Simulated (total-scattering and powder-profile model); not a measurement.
# Reading crystallite size from peak widths: Al₂Ru

Al₂Ru, orthorhombic, space group Fddd (No. 70); a = 4.705 Å, b = 7.980 Å and c = 8.783 Å (computed by DFT). The lines were simulated for X-rays of 0.4592 Å with everything equal but the crystallites: large ones, ones of 12 nm and 5 nm, and ones with a microstrain of 0.1 %. The left panel shows the shape that the simulation gives one line, without its neighbours; the right one shows the widths of all lines.

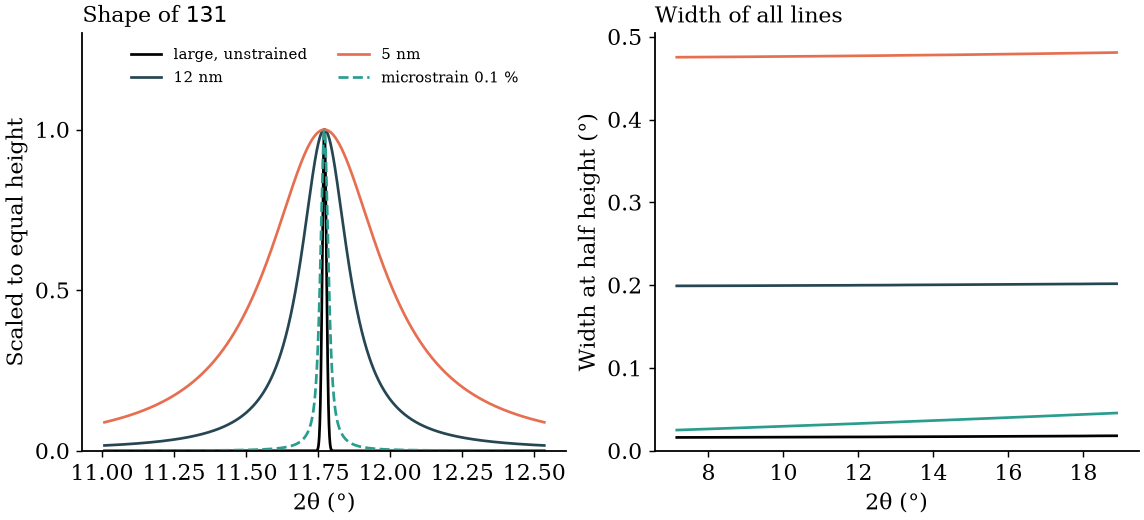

(131) at 11.8° is 0.017° wide for large, unstrained crystallites, which is the instrument's share, and 0.477° for crystallites of 5 nm. Scherrer's formula D = 0.9λ/(β cos θ), with the difference of 0.460° as β, gives 5.2 nm, close to the 5 nm put in. Microstrain, a spread of the lattice constants, broadens lines by 4ε tan θ and so acts most at high angles, while the size broadens them by 1/cos θ, nearly evenly at low angles. That difference tells the two apart. The structure is taken as given: this run doesn't tell whether it is the form that the compound takes at room conditions.
